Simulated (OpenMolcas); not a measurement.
**SF4 (sulfur tetrafluoride) at r2SCANh/def2-SVP**

What is the vertical singlet–triplet gap of SF4 (sulfur tetrafluoride) at r2SCANh/def2-SVP? 

The results are computed with OpenMolcas 26.06.

**Experimental background.**

NIST CCCBDB quotes, for the gas: dipole moment 0.63 D.

How close the calculation comes is told below.

## (1) The system as given

SF4: 5 atoms, total charge 0, spin state singlet. As SMILES, `FS(F)(F)F`. The coordinates come from a PBE0-D4/def2-TZVP relaxation.

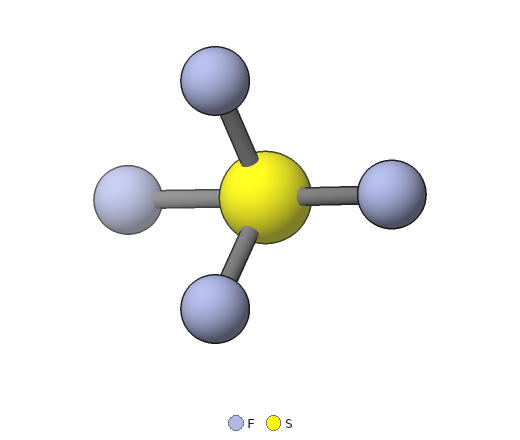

The structure, seen from a chosen angle (fluorine light blue, sulfur yellow).

## (2) A single-point energy at r2SCANh/def2-SVP

Contents of input.xyz:

```xyz
5

F     -0.561200    -0.228000     1.172800
S      0.064000    -0.357400    -0.243000
F      1.536700    -0.462000     0.491400
F     -1.440100    -0.077300    -0.858200
F      0.400600     1.124600    -0.563100
```

Contents of job.input:

```
>>> EXPORT MOLCAS_PRINT=2

&GATEWAY
 BasLib=$CurrDir
 Coord=input.xyz
 Basis=def2-SVP
 Group=NoSym

&SEWARD

&SCF
 KSDFT=HYB_MGGA_XC_R2SCANH
 PrOrbitals=1 1
```

The basis set def2-SVP is read from a file made from the Basis Set Exchange's data (not shown).

The run is started by

```console
$ export MOLCAS_MEM=1860
$ pymolcas job.input > job.log
```

Log:

```text
--- Start Module: gateway ---
[...]
--- Stop Module: gateway /rc=_RC_ALL_IS_WELL_ ---
--- Start Module: seward ---
[...]
      Basis functions           74
--- Stop Module: seward /rc=_RC_ALL_IS_WELL_ ---
[...]
--- Start Module: scf ---
[...]
       Convergence after  14 Iterations
[...]
::    Total KS-DFT energy                            -796.8113035041
[...]
      Total spin, S                                     0.0000000000
[...]
      Total electronic charge=   52.000000
      Total            charge=   -0.000000
[...]
      Dipole Moment (debye):
      Origin of the operator (angstrom)=    0.0077   -0.0430   -0.0292
                   X=  1.1198E-01               Y= -6.2389E-01               Z= -4.2393E-01           Total=  7.6255E-01
      Quadrupole Moment (debye*angstrom):
[...]
--- Stop Module: scf /rc=_RC_ALL_IS_WELL_ ---
[...]
```

It took 7.2 s on 1 thread of Arm Neoverse V2, shared host; peak memory 0.43 GiB.

## (3) The triplet at the same level

input.xyz is that of step 2.

Contents of job.inp:

```
&GATEWAY
 BasLib=$CurrDir
 Coord=input.xyz
 Basis=def2-SVP
 Group=NoSym

&SEWARD

&SCF
 UHF
 Spin=3
 KSDFT=HYB_MGGA_XC_R2SCANH
 PrOrbitals=1 1
```

The basis set def2-SVP is read from a file made from the Basis Set Exchange's data (not shown).

The run is started by

```console
$ export MOLCAS_MEM=1860
$ pymolcas job.inp > job.log
```

Log:

```text
--- Start Module: gateway ---
[...]
--- Stop Module: gateway /rc=_RC_ALL_IS_WELL_ ---
--- Start Module: seward ---
[...]
      Basis functions           74
--- Stop Module: seward /rc=_RC_ALL_IS_WELL_ ---
[...]
--- Start Module: scf ---
[...]
       Convergence after  17 Iterations
[...]
::    Total KS-DFT energy                            -796.6370945571
[...]
      Total spin, S                                     1.0022341438
[...]
      Total electronic charge=   52.000000
      Total            charge=   -0.000000
[...]
      Dipole Moment (debye):
      Origin of the operator (angstrom)=    0.0077   -0.0430   -0.0292
                   X=  1.7163E-01               Y= -9.5777E-01               Z= -6.5101E-01           Total=  1.1707E+00
      Quadrupole Moment (debye*angstrom):
[...]
--- Stop Module: scf /rc=_RC_ALL_IS_WELL_ ---
[...]
```

Wall time 12 s (1 thread of Arm Neoverse V2, shared host); peak memory 0.43 GiB.

## (4) Summary of results

At r2SCANh/def2-SVP:

```
                                        quantity          value
                           singlet: total energy  -796.81130 Eh
                          singlet: dipole moment         0.76 D
                            singlet: HOMO energy       -9.00 eV
                            singlet: LUMO energy       -2.26 eV
                          singlet: HOMO–LUMO gap        6.74 eV
                           triplet: total energy  -796.63709 Eh
                          triplet: dipole moment         1.17 D
     triplet: HOMO energy (highest over α and β)       -4.30 eV
                                   triplet: ⟨S²⟩          2.007
vertical energy of the triplet above the singlet       4.740 eV
```

**Reading.** This program's gradients are faulty for this kind of reference, so any forces in the log (triplet) can't be trusted; the energy can. At this shape the triplet lies 4.74 eV (457 kJ/mol) above the singlet. Mulliken charges (singlet) run from -0.39 on F4 to +1.34 on S2. At r2SCANh/def2-SVP: Experiment gives 0.63 D for the dipole moment (NIST CCCBDB), so the computed value is 0.13 D (21 %) too high.
